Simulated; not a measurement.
# Run report: FeB2, geometry relaxation (part 1 of 3)

FeB2 (P6/mmm, 3 atoms in the cell), computed with DFT RPBE + D4, scalar-relativistic, plane waves, PAW, spin-polarised.

The structure derives from an entry of the Crystallography Open Database. It belongs to a series of runs on one base structure; here: volume 7.311 Å³/atom. Figures and captions count atoms from 1; the log counts them from 0 in places.

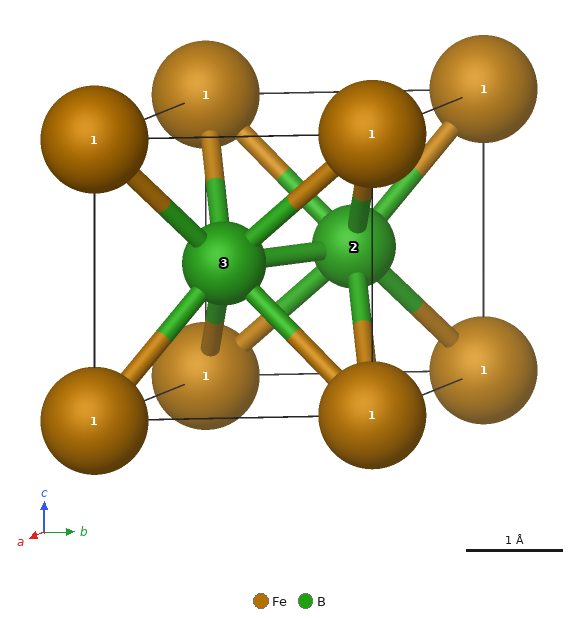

*The starting structure (ball-and-stick view of the cell of the calculation, seen slightly off an axis; atoms are numbered from 1 in the order of the input). An atom can appear more than once, as a periodic image.*

Near neighbours in the periodic cell (some may lie outside the picture): Fe has 12 B at 2.25 Å; B has 3 B at 1.68 Å and 6 Fe at 2.25 Å.

Key numbers

```csv
quantity,value
outcome,converged
space group (tolerance 0.01 Å),P6/mmm (191)
electrons treated,22
free energy,−4801.6688 eV
dispersion energy,−2.3346 eV
Fermi energy,17.493 eV
gap on the k-point mesh,none (metallic)
net moment of the cell,0.69 μB
integrated absolute moment,0.71 μB
pressure,−16.28 GPa
final volume,21.93 Å³
largest force (length of the vector) at the end,under 0.001 eV/Å
final cell,"a = 3.044 Å, b = 3.044 Å, c = 2.734 Å, α = 90.00°, β = 90.00°, γ = 120.00°"
hardware,"4 threads of Arm Neoverse V1, 24 GiB of memory available, shared host"
wall time,11 s (CPU time 38 s)
peak memory,0.33 GiB
```

Notes

The cell is under a tension of 16.3 GPa at this level, so it is not at its equilibrium volume.

Input
```yaml
crystal:
  lattice:
    - [2.9158316676, 0.0, 0.0]
    - [-1.4579158338, 2.5251842974, 0.0]
    - [0.0, 0.0, 2.9788691074]
  atoms:
    - { symbol: Fe, position: [0.0, 0.0, 0.0], spin: 2.49 }
    - { symbol: B, position: [0.3333333333, 0.6666666667, 0.5] }
    - { symbol: B, position: [0.6666666667, 0.3333333333, 0.5] }
basis:
  ecutwfc: 420
  ecutrho_ratio: 4
kpoints:
  mp_grid: { grid: [8, 8, 8] }
hamiltonian:
  xc: rpbe
  dispersion: d4
scf:
  occupations: { method: gaussian, width: 0.05 }
output:
  forces: true
  stress: true
  eigenvalues: true
  populations: true
magnetization:
  spin_polarized: true
relax:
  f_tol: 0.04
  max_steps: 40
  cell: { stress_tol: 0.4, fix: [volume] }
```

Launch command:
```bash
dft run input.yaml --threads 4 --pin off --max-ram 8192MiB --backend cpu --events-out ev --progress --plain --runs-dir out
```

The program's output
```
Engine: dft, aarch64-unknown-linux-gnu
Pseudopotentials: kind: paw
Pseudopotential: Fe, paw, valence charge 16, recommended cutoff 420 eV (normal), Fe.paw
Pseudopotential: B, paw, valence charge 3, recommended cutoff 420 eV (normal), B.paw
Functional definition: RPBE
  parameter kappa = 0.804
  parameter beta = 0.06672455060314922
  exchange = rpbe_x(kappa = kappa, mu = beta*pi^2/3)
  correlation = pbe_c(beta = beta)
Crystal: 3 atoms, lattice volume = 21.933 Å³
Basis set: ecut = 420 eV, 405 PW (Γ), exchange–correlation on 40×40×40 points (8 copies of the dense FFT grid, shifted against one another)
Bands: 17, of which v1, the nominal top of the filled ones, is band 11 counted from 1 (10 counted from 0)
Symmetry: 24 space group operations
Space group: P6/mmm (ITA 191), of the structure as read, at distance tolerance 2.8e-5 Å
Magnetic group: BNS 191.233 (UNI 1463), of the structure as read, at distance tolerance 2.8e-5 Å
k-points: 50 of 512
Non-local potential: Fe, projectors of the file, l = 0: 3, l = 1: 2, l = 2: 3, l = 3: 1
Non-local potential: B, projectors of the file, l = 0: 2, l = 1: 2, l = 2: 1
PAW form: soft (Blöchl's): semilocal exchange-correlation on the pseudo side does not see the compensation charge
PAW frozen core: Fe, regenerated for the run's functional, and the local potential with it (the file was generated under x = pbe(κ = 0.804, μ = 0.2195149727645171), c = pbe(β = 0.06672455060314922))
PAW frozen core: B, regenerated for the run's functional, and the local potential with it (the file was generated under x = pbe(κ = 0.804, μ = 0.2195149727645171), c = pbe(β = 0.06672455060314922))
PAW one-centre angular grid: Fe, 590 points (default); XC on 64 Gauss nodes
PAW one-centre angular grid: B, 110 points (default); XC on 64 Gauss nodes
Initial density: superposition of atomic densities (chi_scale 0.1, normalization cell)
Starting moments: Σ|m| = 2.49 μB on 1 of 3 sites
Initial wavefunctions: pseudopotential atomic-orbital guess
Functional: x = rpbe, c = pbe(β = 0.06672455060314922)
SCF iter   1: F=—  HF=-4803.491985 eV  |F-HF|=—  |Δ(HF+E_count)|=         —  Δρ=1.05e-1 (↑8.51e-2 ↓1.05e-1)  dr2=8.84e0  dr2_m=8.02e-2  M=2.480 μB ∫|m|=2.556 μB  β_m=0.30  ethr=3.10e-3  ⟨swp⟩=4.3  Hψ=7150  notcnv=0
Mixer restart at iter 1: flushing history
preconditioner: auto → none  [metal: Δε(μ)=0.042 eV  Ē_g=11.256 eV  σ=0.050 eV  W_gap=0.44  n_scr=8 (ndim 8)  ℏωp=29.7 eV  f_vac=0.000  D(μ)=1.16/eV (n_scr^D=8)  sad-step TF]
SCF iter   2: F=—  HF=-4801.294818 eV  |F-HF|=—  |Δ(HF+E_count)|=    2.20e0  Δρ=4.97e-2 (↑4.18e-2 ↓4.97e-2)  dr2=2.03e0  dr2_m=1.19e-1  M=2.555 μB ∫|m|=2.638 μB  β_m=0.40  ethr=3.10e-3  ⟨swp⟩=3.5  Hψ=4104  notcnv=0  defer=117
SCF iter   3: F=—  HF=-4800.802888 eV  |F-HF|=—  |Δ(HF+E_count)|=   4.92e-1  Δρ=2.18e-2 (↑2.18e-2 ↓9.44e-3)  dr2=8.87e-2  dr2_m=1.61e-2  M=2.509 μB ∫|m|=2.611 μB  β_m=0.49  ethr=3.10e-3  ⟨swp⟩=2.3  Hψ=3150  notcnv=0  defer=116
SCF iter   4: F=—  HF=-4801.278986 eV  |F-HF|=—  |Δ(HF+E_count)|=         —  Δρ=4.80e-2 (↑2.61e-2 ↓4.80e-2)  dr2=1.52e-1  dr2_m=2.66e-1  M=2.035 μB ∫|m|=2.141 μB  β_m=0.49  ethr=4.03e-4  ⟨swp⟩=2.8  Hψ=3739  notcnv=0  defer=112
Mixer restart at iter 4: flushing history
SCF iter   5: F=—  HF=-4801.534426 eV  |F-HF|=—  |Δ(HF+E_count)|=   2.55e-1  Δρ=3.92e-2 (↑3.92e-2 ↓2.14e-2)  dr2=4.75e-2  dr2_m=1.79e-1  M=1.918 μB ∫|m|=2.025 μB  β_m=0.69  ethr=4.03e-4  ⟨swp⟩=3.0  Hψ=3639  notcnv=0  defer=108
SCF iter   6: F=—  HF=-4801.581333 eV  |F-HF|=—  |Δ(HF+E_count)|=   4.69e-2  Δρ=5.20e-2 (↑1.20e-2 ↓5.20e-2)  dr2=4.15e-1  dr2_m=1.82e-1  M=1.660 μB ∫|m|=1.772 μB  β_m=0.24  ethr=2.16e-4  ⟨swp⟩=2.8  Hψ=4246  notcnv=0  defer=113
SCF iter   7: F=—  HF=-4801.594418 eV  |F-HF|=—  |Δ(HF+E_count)|=   1.31e-2  Δρ=1.99e-2 (↑1.99e-2 ↓4.39e-3)  dr2=6.26e-2  dr2_m=2.35e-2  M=1.549 μB ∫|m|=1.650 μB  β_m=0.59  ethr=2.16e-4  ⟨swp⟩=3.0  Hψ=3853  notcnv=0  defer=118
SCF iter   8: F=—  HF=-4801.595996 eV  |F-HF|=—  |Δ(HF+E_count)|=   1.58e-3  Δρ=1.87e-2 (↑1.87e-2 ↓1.55e-2)  dr2=3.66e-3  dr2_m=5.58e-2  M=1.277 μB ∫|m|=1.373 μB  β_m=0.40  ethr=2.16e-4  ⟨swp⟩=2.1  Hψ=2911  notcnv=0  defer=119
SCF iter   9: F=-4801.592621 eV  HF=-4801.595778 eV  |F-HF|=3.16e-3  |Δ(HF+E_count)|=   2.18e-4  Δρ=5.13e-3 (↑1.79e-3 ↓5.13e-3)  dr2=7.26e-3  dr2_m=9.67e-4  M=1.036 μB ∫|m|=1.112 μB  β_m=0.60  ethr=1.66e-5  ⟨swp⟩=2.1  Hψ=3245  notcnv=0  defer=124
SCF iter  10: F=-4801.595099 eV  HF=-4801.594330 eV  |F-HF|=7.69e-4  |Δ(HF+E_count)|=   1.45e-3  Δρ=5.32e-3 (↑1.96e-3 ↓5.32e-3)  dr2=3.63e-3  dr2_m=2.37e-3  M=1.080 μB ∫|m|=1.158 μB  β_m=0.80  ethr=1.66e-5  ⟨swp⟩=2.2  Hψ=3474  notcnv=0  defer=136
SCF iter  11: F=-4801.595109 eV  HF=-4801.596428 eV  |F-HF|=1.32e-3  |Δ(HF+E_count)|=   2.10e-3  Δρ=6.14e-3 (↑3.00e-3 ↓6.14e-3)  dr2=2.75e-3  dr2_m=3.91e-3  M=1.101 μB ∫|m|=1.181 μB  β_m=0.90  ethr=1.65e-5  ⟨swp⟩=1.2  Hψ=1884  notcnv=0  defer=134
SCF iter  12: F=-4801.596926 eV  HF=-4801.597281 eV  |F-HF|=3.56e-4  |Δ(HF+E_count)|=   8.53e-4  Δρ=4.85e-3 (↑4.24e-3 ↓4.85e-3)  dr2=2.16e-4  dr2_m=4.05e-3  M=1.057 μB ∫|m|=1.135 μB  β_m=0.82  ethr=1.25e-5  ⟨swp⟩=2.4  Hψ=2507  notcnv=0  defer=130
SCF iter  13: F=-4801.597471 eV  HF=-4801.597486 eV  |F-HF|=1.51e-5  |Δ(HF+E_count)|=   2.05e-4  Δρ=7.10e-4 (↑6.50e-4 ↓7.10e-4)  dr2=7.59e-6  dr2_m=8.82e-5  M=0.986 μB ∫|m|=1.059 μB  β_m=0.91  ethr=9.84e-7  ⟨swp⟩=2.0  Hψ=3031  notcnv=0  defer=133
SCF iter  14: F=-4801.597454 eV  HF=-4801.597479 eV  |F-HF|=2.45e-5  |Δ(HF+E_count)|=   7.55e-6  Δρ=1.52e-3 (↑1.52e-3 ↓1.39e-3)  dr2=2.87e-5  dr2_m=4.00e-4  M=0.977 μB ∫|m|=1.048 μB  β_m=0.91  ethr=3.45e-8  ⟨swp⟩=2.0  Hψ=2890  notcnv=0  defer=131
SCF iter  15: F=-4801.597430 eV  HF=-4801.597498 eV  |F-HF|=6.76e-5  |Δ(HF+E_count)|=   1.92e-5  Δρ=2.10e-3 (↑1.88e-3 ↓2.10e-3)  dr2=4.97e-5  dr2_m=7.69e-4  M=0.997 μB ∫|m|=1.071 μB  β_m=0.72  ethr=3.45e-8  ⟨swp⟩=3.1  Hψ=3293  notcnv=0  defer=130
SCF iter  16: F=-4801.597476 eV  HF=-4801.597476 eV  |F-HF|=3.06e-7  |Δ(HF+E_count)|=   2.19e-5  Δρ=1.65e-4 (↑1.65e-4 ↓1.33e-4)  dr2=2.86e-7  dr2_m=4.28e-6  M=0.984 μB ∫|m|=1.056 μB  β_m=0.70  ethr=3.45e-8  ⟨swp⟩=2.3  Hψ=3047  notcnv=0  defer=129
SCF iter  17: F=-4801.597476 eV  HF=-4801.597476 eV  |F-HF|=8.72e-8  |Δ(HF+E_count)|=   1.96e-7  Δρ=7.48e-5 (↑7.48e-5 ↓6.14e-5)  dr2=1.96e-7  dr2_m=8.20e-7  M=0.984 μB ∫|m|=1.057 μB  β_m=0.85  ethr=1.30e-9  ⟨swp⟩=2.2  Hψ=2606  notcnv=0  defer=129
SCF iter  18: F=-4801.597476 eV  HF=-4801.597476 eV  |F-HF|=2.12e-8  |Δ(HF+E_count)|=   6.18e-8  Δρ=4.74e-5 (↑4.57e-5 ↓4.74e-5)  dr2=4.17e-8  dr2_m=4.15e-7  M=0.985 μB ∫|m|=1.057 μB  β_m=0.70  ethr=8.89e-10  ⟨swp⟩=2.2  Hψ=2594  notcnv=0  defer=129
SCF iter  19: F=-4801.597476 eV  HF=-4801.597476 eV  |F-HF|=6.33e-9  |Δ(HF+E_count)|=   1.58e-8  Δρ=2.63e-5 (↑1.63e-5 ↓2.63e-5)  dr2=2.06e-8  dr2_m=8.23e-8  M=0.985 μB ∫|m|=1.057 μB  β_m=0.85  ethr=1.89e-10  ⟨swp⟩=2.2  Hψ=2342  notcnv=0  defer=129
SCF iter  20: F=-4801.597476 eV  HF=-4801.597476 eV  |F-HF|=4.77e-9  |Δ(HF+E_count)|=   1.07e-8  Δρ=1.39e-5 (↑7.93e-6 ↓1.39e-5)  dr2=7.29e-9  dr2_m=2.01e-8  M=0.985 μB ∫|m|=1.057 μB  β_m=0.92  ethr=9.38e-11  ⟨swp⟩=1.9  Hψ=2261  notcnv=0  defer=129
SCF iter  21: F=-4801.597476 eV  HF=-4801.597476 eV  |F-HF|=1.33e-9  |Δ(HF+E_count)|=   9.08e-9  Δρ=5.36e-6 (↑8.27e-7 ↓5.36e-6)  dr2=2.14e-9  dr2_m=1.14e-9  M=0.985 μB ∫|m|=1.057 μB  ethr=3.31e-11  ⟨swp⟩=5.8  Hψ=6608  notcnv=0
at 2 of the mixer's solves, the last at iteration 17, it left a direction of its history that read negative out of its fit and stepped the other way along it
SCF 1 converged in 21 iterations: F = -4801.597476 eV  dr2 = 2.14e-9
  greatest PAW one-centre occupation: 1.001 electrons in one spin orbital (limit 2), on the Fe atom at site 0 (counted from 0), in its partial waves of l = 1
relax step   1: F+E_penalty+E_count = -4801.59747623 eV  Δ(F+E_penalty+E_count) = +0.000e0 eV  max|allowed force component| = 3.146e-16 eV/Å  Δτ_max = 0.0000 Å  P = -7.267 GPa  Ω = 21.933 Å³  fix = [volume]  reactions: volume -7.267 GPa  (21 SCF iters, dr2 threshold 1.00e-7 eV, accepted)
Initial density: handed on by an earlier stage of this run
Starting moments: Σ|m| = 2.49 μB on 1 of 3 sites; this step starts from the density that it was given
Initial wavefunctions: those handed on with the density
iter 1 solved again at ethr=9.44e-6 eV; its pass at ethr=3.10e-3 eV (dr2=2.08e-3 eV) is discarded
SCF iter   1: F=—  HF=-4801.619746 eV  |F-HF|=—  |Δ(HF+E_count)|=         —  Δρ=4.97e-3 (↑2.52e-3 ↓4.97e-3)  dr2=1.92e-3  dr2_m=1.15e-3  M=1.006 μB ∫|m|=1.077 μB  β_m=0.65  ethr=9.44e-6  ⟨swp⟩=2.0  Hψ=9972  notcnv=0
preconditioner: auto → none  [metal: Δε(μ)=0.014 eV  Ē_g=11.038 eV  σ=0.050 eV  W_gap=0.15  n_scr=2 (ndim 8)  ℏωp=29.7 eV  f_vac=0.000  D(μ)=3.45/eV (n_scr^D=58)]
SCF iter   2: F=—  HF=-4801.621039 eV  |F-HF|=—  |Δ(HF+E_count)|=   1.29e-3  Δρ=2.50e-3 (↑1.88e-3 ↓2.50e-3)  dr2=3.95e-4  dr2_m=5.69e-4  M=1.013 μB ∫|m|=1.084 μB  β_m=0.65  ethr=8.75e-6  ⟨swp⟩=2.4  Hψ=2803  notcnv=0
SCF iter   3: F=—  HF=-4801.621887 eV  |F-HF|=—  |Δ(HF+E_count)|=   8.48e-4  Δρ=1.69e-3 (↑9.11e-4 ↓1.69e-3)  dr2=7.32e-4  dr2_m=9.18e-5  M=1.019 μB ∫|m|=1.089 μB  β_m=0.56  ethr=1.80e-6  ⟨swp⟩=2.0  Hψ=3292  notcnv=0
SCF iter   4: F=—  HF=-4801.621731 eV  |F-HF|=—  |Δ(HF+E_count)|=   1.56e-4  Δρ=5.71e-4 (↑5.71e-4 ↓5.63e-4)  dr2=5.57e-5  dr2_m=4.19e-5  M=1.021 μB ∫|m|=1.091 μB  β_m=0.60  ethr=1.80e-6  ⟨swp⟩=2.0  Hψ=3095  notcnv=0
SCF iter   5: F=—  HF=-4801.621754 eV  |F-HF|=—  |Δ(HF+E_count)|=   2.31e-5  Δρ=1.99e-4 (↑1.80e-4 ↓1.99e-4)  dr2=1.56e-6  dr2_m=6.00e-6  M=1.023 μB ∫|m|=1.093 μB  β_m=0.77  ethr=2.53e-7  ⟨swp⟩=2.1  Hψ=2667  notcnv=0
SCF iter   6: F=—  HF=-4801.621761 eV  |F-HF|=—  |Δ(HF+E_count)|=   7.41e-6  Δρ=4.10e-5 (↑3.08e-5 ↓4.10e-5)  dr2=4.18e-7  dr2_m=1.22e-7  M=1.024 μB ∫|m|=1.094 μB  β_m=0.89  ethr=7.07e-9  ⟨swp⟩=2.0  Hψ=2805  notcnv=0
SCF iter   7: F=—  HF=-4801.621762 eV  |F-HF|=—  |Δ(HF+E_count)|=   4.72e-7  Δρ=1.48e-5 (↑5.96e-6 ↓1.48e-5)  dr2=8.12e-8  dr2_m=4.78e-9  M=1.024 μB ∫|m|=1.094 μB  β_m=0.94  ethr=1.90e-9  ⟨swp⟩=2.1  Hψ=2627  notcnv=0
SCF iter   8: F=—  HF=-4801.621762 eV  |F-HF|=—  |Δ(HF+E_count)|=   6.45e-8  Δρ=9.12e-6 (↑2.28e-6 ↓9.12e-6)  dr2=1.77e-8  dr2_m=5.47e-9  M=1.024 μB ∫|m|=1.094 μB  β_m=0.97  ethr=3.69e-10  ⟨swp⟩=2.6  Hψ=2569  notcnv=0
SCF iter   9: F=-4801.621762 eV  HF=-4801.621762 eV  |F-HF|=1.26e-7  |Δ(HF+E_count)|=   4.14e-8  Δρ=2.04e-5 (↑6.89e-6 ↓2.04e-5)  dr2=1.40e-7  dr2_m=1.22e-8  M=1.024 μB ∫|m|=1.094 μB  ethr=8.04e-11  ⟨swp⟩=1.8  Hψ=5305  notcnv=0
the search or the solves at the SCF's close seem to have found levels that the self-consistency loop had missed (the run counts 1). By its estimate they hold under 1e-12 electrons; where the run keeps them, the occupations were computed again with them
SCF 2 converged in 9 iterations: F = -4801.621762 eV  dr2 = 1.40e-7
relax step   2: F+E_penalty+E_count = -4801.62176190 eV  Δ(F+E_penalty+E_count) = -2.429e-2 eV  max|allowed force component| = 1.974e-16 eV/Å  Δτ_max = 0.0000 Å  P = -8.500 GPa  Ω = 21.933 Å³  energy of the carried Pulay correction = -7.079e-5 eV  fix = [volume]  reactions: volume -8.500 GPa  (9 SCF iters, dr2 threshold 3.00e-7 eV, accepted)
iter 1 solved again at ethr=9.63e-5 eV; its pass at ethr=3.10e-3 eV (dr2=2.12e-2 eV) is discarded
```
